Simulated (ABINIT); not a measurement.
# SnSe2 (P-3m1): G0W0 with ABINIT, start to end

Aim: the G0W0 gap of SnSe2 (P-3m1) on PBE with spin-orbit coupling, step by step.

Method: PBE and many-body steps on it, plane waves, in ABINIT 10.8.3.

**The experiments to reproduce.**

- Gap 1.21 ± 0.04 eV: quasiparticle gap from STS band edges on large flat area; scanning tunneling spectroscopy, log dI/dV edge fit; 77.6 K; bulk crystal (n-type SnSe2 region of partially converted crystal) (“Lateral heterostructures formed by thermally converting n-type SnSe2 to p-type SnSe”, 2018, arxiv:1804.01202).

- Gap 1 eV: indirect gap from optical absorption (approximate); optical absorption; bulk crystal (quoted in “Lateral heterostructures formed by thermally converting n-type SnSe2 to p-type SnSe”, 2018, arxiv:1804.01202).

- Gap 1.207 eV: direct band-edge excitonic transition; piezoreflectance; 300 K; bulk crystal (CVT-grown single crystal) (“Temperature Dependent Excitonic Transition Energy and Enhanced Electron-Phonon Coupling in Layered Ternary SnS2-xSex Semiconductors with Fully Tunable Stoichiometry”, 2021, pmc:8069899).

Report form: the programs' logs are mostly left out.

### 1. Starting point

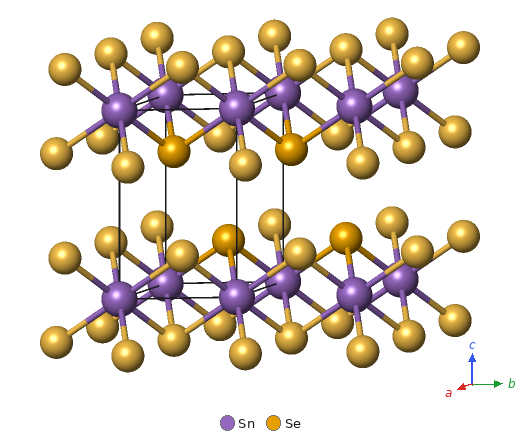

The starting structure, seen slightly off an axis (tin purple, selenium orange). 1×2×1 cells are drawn. Some periodic images of atoms are drawn too.

The cell and positions come from the Crystallography Open Database and are kept as given unless a step says otherwise.

### 2. Ground state

This step: ABINIT 10.8.3; DFT, PBE with spin-orbit coupling, plane waves, norm-conserving pseudopotentials.

The ground-state density comes first.

Contents of run.abi:

```
acell 3*1.0 Angstrom
rprim 
  3.810999999987 0.000000000003 0.000000000000
  -1.905499999996 3.300422813810 0.000000000000
  0.000000000000 0.000000000000 6.136000000000
ntypat 2
znucl 50 34
natom 3
typat 1 2 2
xred 
  0.000000000000 0.000000000000 0.000000000000
  0.333333333333 0.666666666667 0.249000000000
  0.666666666667 0.333333333333 0.751000000000
pp_dirpath "pseudos"
pseudos "Sn.upf, Se.upf"
ecut 48
nspinor 2
ngkpt 6 6 4
nshiftk 1
shiftk 0 0 0
kptopt 1
chksymbreak 0
nband 80
occopt 1
tolvrs 1e-10
nstep 60
prtwf 0
optforces 0
optstress 0
indata_prefix "in"
outdata_prefix "out"
tmpdata_prefix "tmp"
```

Started as:

```sh
$ OMP_NUM_THREADS=1 mpirun -n 8 abinit run.abi > log
```

Run time: 5.7 min. Hardware: 8 MPI ranks of Intel Xeon 6975P-C (Granite Rapids), shared host; peak memory 1.5 GiB.

This step gave:

- total energy: -24436.0478 eV
- gap: 0.7744 eV
- k of the valence top: 0, 0, 0
- k of the conduction bottom: 0.5, 0, 0.25
- least direct gap: 1.056 eV

The gap is indirect, with the least direct gap 0.28 eV higher.

### 3. Bands along the symmetry lines

Levels along a band path, at the cheap level, show where the edges lie and whether the meshes to come will hold them.

Contents of run.abi:

```
acell 3*1.0 Angstrom
rprim 
  3.810999999987 0.000000000003 0.000000000000
  -1.905499999996 3.300422813810 0.000000000000
  0.000000000000 0.000000000000 6.136000000000
ntypat 2
znucl 50 34
natom 3
typat 1 2 2
xred 
  0.000000000000 0.000000000000 0.000000000000
  0.333333333333 0.666666666667 0.249000000000
  0.666666666667 0.333333333333 0.751000000000
pp_dirpath "pseudos"
pseudos "Sn.upf, Se.upf"
ecut 48
nspinor 2
iscf -2
irdden 1
kptopt 0
nkpt 39
kpt 
  0.00000000 0.00000000 0.00000000
  0.12500000 0.00000000 0.00000000
  0.25000000 0.00000000 0.00000000
  0.37500000 0.00000000 0.00000000
  0.50000000 0.00000000 0.00000000
  0.45833333 0.08333333 0.00000000
  0.41666666 0.16666666 0.00000000
  0.37500000 0.25000000 0.00000000
  0.33333333 0.33333333 0.00000000
  0.25000000 0.25000000 0.00000000
  0.16666666 0.16666666 0.00000000
  0.08333333 0.08333333 0.00000000
  0.00000000 0.00000000 0.00000000
  0.00000000 0.00000000 0.12500000
  0.00000000 0.00000000 0.25000000
  0.00000000 0.00000000 0.37500000
  0.00000000 0.00000000 0.50000000
  0.12500000 0.00000000 0.50000000
  0.25000000 0.00000000 0.50000000
  0.37500000 0.00000000 0.50000000
  0.50000000 0.00000000 0.50000000
  0.45833333 0.08333333 0.50000000
  0.41666666 0.16666666 0.50000000
  0.37500000 0.25000000 0.50000000
  0.33333333 0.33333333 0.50000000
  0.25000000 0.25000000 0.50000000
  0.16666666 0.16666666 0.50000000
  0.08333333 0.08333333 0.50000000
  0.00000000 0.00000000 0.50000000
  0.50000000 0.00000000 0.50000000
  0.50000000 0.00000000 0.37500000
  0.50000000 0.00000000 0.25000000
  0.50000000 0.00000000 0.12500000
  0.50000000 -0.00000000 0.00000000
  0.33333333 0.33333333 0.50000000
  0.33333333 0.33333333 0.37500000
  0.33333333 0.33333333 0.25000000
  0.33333333 0.33333333 0.12500000
  0.33333333 0.33333333 0.00000000
istwfk *1
nband 86
nbdbuf 6
tolwfr 1e-08
nstep 40
prtwf 0
prtvol 0
indata_prefix "in"
outdata_prefix "out"
tmpdata_prefix "tmp"
```

Wall time 3 min (8 MPI ranks); peak memory 1.7 GiB.

Numbers from this step:

```
gap                        : 0.7293 eV
k of the valence top       : 0.125, 0, 0
k of the conduction bottom : 0.5, 0, 0.375
least direct gap           : 1.056 eV
```

The gap is 0.729 eV, −0.045 eV from the run before at this level.

The electronic bands at the labelled points (eV, zero at the top of the highest filled band):

```tsv
point	band 67	band 68	band 69	band 70	band 71	band 72	band 73	band 74
Γ	-0.33	-0.33	-0.02	-0.02	1.04	1.04	2.85	2.85
M	-1.29	-1.29	-0.37	-0.37	1.10	1.10	3.72	3.72
K	-1.62	-1.62	-1.57	-1.57	1.36	1.36	6.47	6.47
Γ	-0.33	-0.33	-0.02	-0.02	1.04	1.04	2.85	2.85
A	-0.45	-0.45	-0.18	-0.18	2.39	2.39	2.81	2.81
L	-0.99	-0.99	-0.70	-0.70	0.81	0.81	4.19	4.19
H	-0.49	-0.49	-0.40	-0.40	2.48	2.48	4.58	4.58
A	-0.45	-0.45	-0.18	-0.18	2.39	2.39	2.81	2.81
jump to L	-0.99	-0.99	-0.70	-0.70	0.81	0.81	4.19	4.19
M	-1.29	-1.29	-0.37	-0.37	1.10	1.10	3.72	3.72
jump to H	-0.49	-0.49	-0.40	-0.40	2.48	2.48	4.58	4.58
K	-1.62	-1.62	-1.57	-1.57	1.36	1.36	6.47	6.47
```

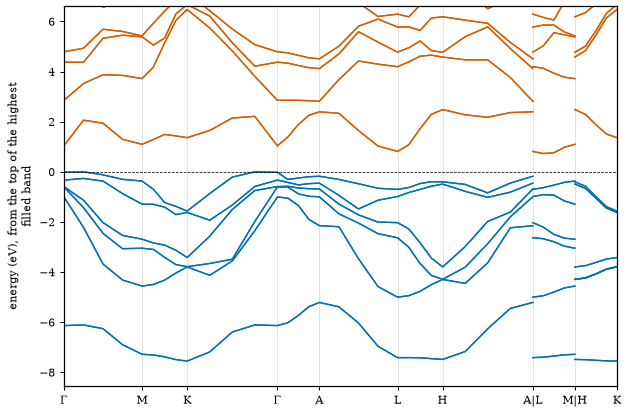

Electronic bands along the path; lines of filled and empty bands in two colours.

### 4. Empty states on the mesh, 3×3×2 mesh, 228 bands

The sums over transitions need many empty states on a uniform mesh; this step solves for them.

Contents of run.abi:

```
acell 3*1.0 Angstrom
rprim 
  3.810999999987 0.000000000003 0.000000000000
  -1.905499999996 3.300422813810 0.000000000000
  0.000000000000 0.000000000000 6.136000000000
ntypat 2
znucl 50 34
natom 3
typat 1 2 2
xred 
  0.000000000000 0.000000000000 0.000000000000
  0.333333333333 0.666666666667 0.249000000000
  0.666666666667 0.333333333333 0.751000000000
pp_dirpath "pseudos"
pseudos "Sn.upf, Se.upf"
ecut 48
nspinor 2
ngkpt 3 3 2
nshiftk 1
shiftk 0 0 0
kptopt 1
chksymbreak 0
iscf -2
irdden 1
istwfk *1
nband 228
nbdbuf 20
tolwfr 1e-09
nstep 60
prtvol 0
indata_prefix "in"
outdata_prefix "out"
tmpdata_prefix "tmp"
```

The job ended after 3 min (8 MPI ranks; peak memory 1.1 GiB).

This step gave:

```yaml
gap: 1.056 eV
k_of_the_valence_top: 0, 0, 0
k_of_the_conduction_bottom: 0, 0, 0
least_direct_gap: 1.056 eV
k_points_computed: 6
lowest_point_of_the_top_converged_band_above_the_valence_top: 46.14 eV
```

On this mesh the gap is 1.056 eV. The earlier step found 0.774 eV, so this mesh misses an edge.

### 5. Screening, 3×3×2 mesh, 208 bands, screening to 119.7 eV

The RPA dielectric matrix is built and inverted for each q.

This step: RPA screening on PBE with spin-orbit coupling, plane waves, norm-conserving pseudopotentials.

Edit run.abi of step 4 so:

```diff
@@ -22,10 +22,11 @@
 chksymbreak 0
-iscf -2
-irdden 1
 istwfk *1
-nband 228
-nbdbuf 20
-tolwfr 1e-09
-nstep 60
-prtvol 0
+occopt 1
+irdwfk 1
+optdriver 3
+nband 208
+ecuteps 4.4
+inclvkb 0
+awtr 1
+symchi 1
 indata_prefix "in"
```

The job ended after 86 s (8 MPI ranks; peak memory 5.5 GiB).

Numbers from this step:

```
ε∞ with local fields, on this mesh, along the program's q direction : 23.58
the same without local fields                                       : 26.96
plasma frequency                                                    : 35.36 eV
plane waves in the screening matrix                                 : 245
```

Local fields lower ε∞ by 13 %. On a Γ-centred mesh this coarse the value itself is usually too large, while a short band sum pulls it down.

### 6. Self-energy, 3×3×2 mesh, 208 bands, screening to 119.7 eV

The self-energy is evaluated for the states that the input lists, and the levels follow from it, in one-shot runs by the linearised quasiparticle equation.

This step: G0W0 on PBE with spin-orbit coupling, plane waves, norm-conserving pseudopotentials.

Edit run.abi of step 5 so:

```diff
@@ -25,8 +25,15 @@
 irdwfk 1
-optdriver 3
+optdriver 4
 nband 208
+gwcalctyp 0
+ecutsigx 48
+symsigma 0
+nkptgw 1
+kptgw 
+  0.0000000000 0.0000000000 0.0000000000
+bdgw 
+  67 74
 ecuteps 4.4
-inclvkb 0
-awtr 1
-symchi 1
+irdscr 1
+ppmodel 1
 indata_prefix "in"
```

The job ended after 27 s (8 MPI ranks; peak memory 3.5 GiB).

Numbers from this step:

| Property | Result |
| --- | --- |
| G0W0 gap on the points computed | 1.599 eV |
| starting gap on the mesh | 1.056 eV |
| k of the valence top | 0, 0, 0 |
| k of the conduction bottom | 0, 0, 0 |
| Z at the valence top | 0.794 |
| Z at the conduction bottom | 0.812 |
| least direct G0W0 gap on the computed points | 1.599 eV |

The gap on the mesh goes from 1.06 eV to 1.60 eV, a correction of +0.54 eV. The start differs from the 0.77 eV found before because the two sample other k points.

Limits: finite bands, cutoff and mesh; screening head approximate; coarse k mesh. v1 is the top filled band, c1 the lowest empty one. Levels before and after the correction, in eV, zero at the valence-band top of each column:

```tsv
	conduction bottom	valence top
Kohn-Sham	1.06	0.00
G0W0	1.60	0.00
```

```tsv
	level	energy (eV)
Kohn-Sham	Γ v4-v3	-0.315
Kohn-Sham	Γ v2-v1	0.000
Kohn-Sham	Γ c1-c2	1.056
Kohn-Sham	Γ c3-c4	2.870
G0W0	Γ v4-v3	-0.328
G0W0	Γ v2-v1	0.000
G0W0	Γ c1-c2	1.599
G0W0	Γ c3-c4	3.259
```

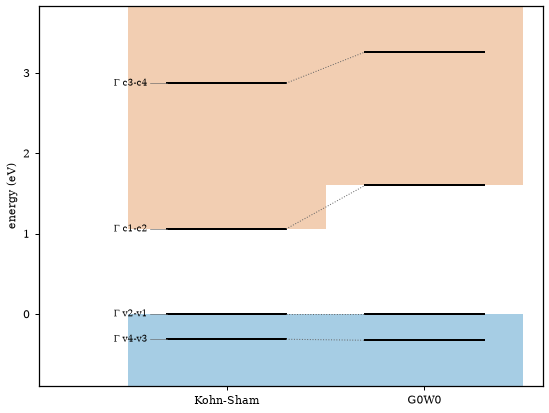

Levels before and after the correction. Shaded: valence and conduction bands.

### 7. Where the time went

Times are wall times on 8 MPI ranks of Intel Xeon 6975P-C (Granite Rapids), shared host, good to a factor of about two.

```tsv
step	time	share	memory (GiB)
ground state	5.7 min	42 %	1.5
bands along the symmetry lines	3 min	22 %	1.7
empty states on the mesh	3 min	22 %	1.1
screening	86 s	11 %	5.5
self-energy	27 s	3 %	3.5
```

### 8. Outcome

```yaml
pbe_gap: 0.73 eV, indirect
g0w0_gap_on_the_mesh: 1.60 eV
g0w0_gap_over_the_zone_rigid_shift: 1.27 eV
gw_settings: 3×3×2 mesh, 208 bands, screening to 119.7 eV, Godby-Needs plasmon pole
known_limits: not at the basis limit; screening head approximate; coarse k mesh
```

**Reading.** G0W0 moves the gap on the mesh from 1.06 eV to 1.60 eV (+0.54 eV), with Z of 0.79 and 0.81 at the edges. The mesh misses the band edges by 0.33 eV in all; a rigid shift gives 1.27 eV for the zone. Local fields lower the RPA ε∞ on this mesh from 26.96 to 23.58; a Γ-centred mesh this coarse tends to raise both, most where the direct gap is narrow, while a short band sum lowers them. Only 1 of the mesh's irreducible points was corrected, so a valley elsewhere could overtake. The dearest step here is «ground state». Against experiment, by G0W0@PBE: the gap of 1.27 eV lies +0.06 eV from the measured 1.21 ± 0.04 eV (electronic, 77.6 K, 2018); the gap of 1.27 eV lies +0.27 eV from the measured 1 eV (indirect, quoted 2018); the gap of 1.27 eV lies +0.06 eV from the measured 1.207 eV (exciton, 300 K, 2021). An exciton line or allowed optical edge lies below the quasiparticle gap by the binding energy; a forbidden edge can push the onset above it. The calculation has static nuclei and no excitons; a measured gap holds zero-point and thermal motion, which mostly lowers it. Bands and cutoff are finite, so the gap is not at the basis limit. The miss can reach some tenths of an eV and take either sign; the mesh is an error of its own. In the G0W0 run levels were corrected at 1 k point alone, so a gap called «on the mesh» is the least over those, and an edge elsewhere would be missed. A denser mesh or path gives a starting gap of 0.73 eV: the GW mesh misses a band edge, so its gaps are not the fundamental one. The 3×3×2 mesh is coarse for this cell, which bears on the long-range parts of exchange and screening. The long-wavelength limit of the screening leaves out the non-local commutator, which shifts ε∞.

[Paths, hosts, dates, memory and timing lines, banners, echoed tables and standing remarks are left out of the program output.]

[Logs are printed without paths, hosts, clocks, repeated set-up lines and the standing remarks that a program may print on its own settings, such as how far it seeks lower states.]

[Runs of the session that timed out or met a known fault of the program may be left out.]

[Hosts, paths, dates, database ids (printed as entryN), source tags and the programs' standing remarks are cut or masked in the printed files.]

[G0W0 gaps are taken among the corrected bands and points alone; a level outside them can change the order at an edge.]

[Where the unnamed code stands beside ABINIT at settings called matched, ABINIT's density can come from a denser mesh and the files from another edition; pairs whose starting gaps differed by over 0.03 eV were left out, so agreement reads better than it is.]
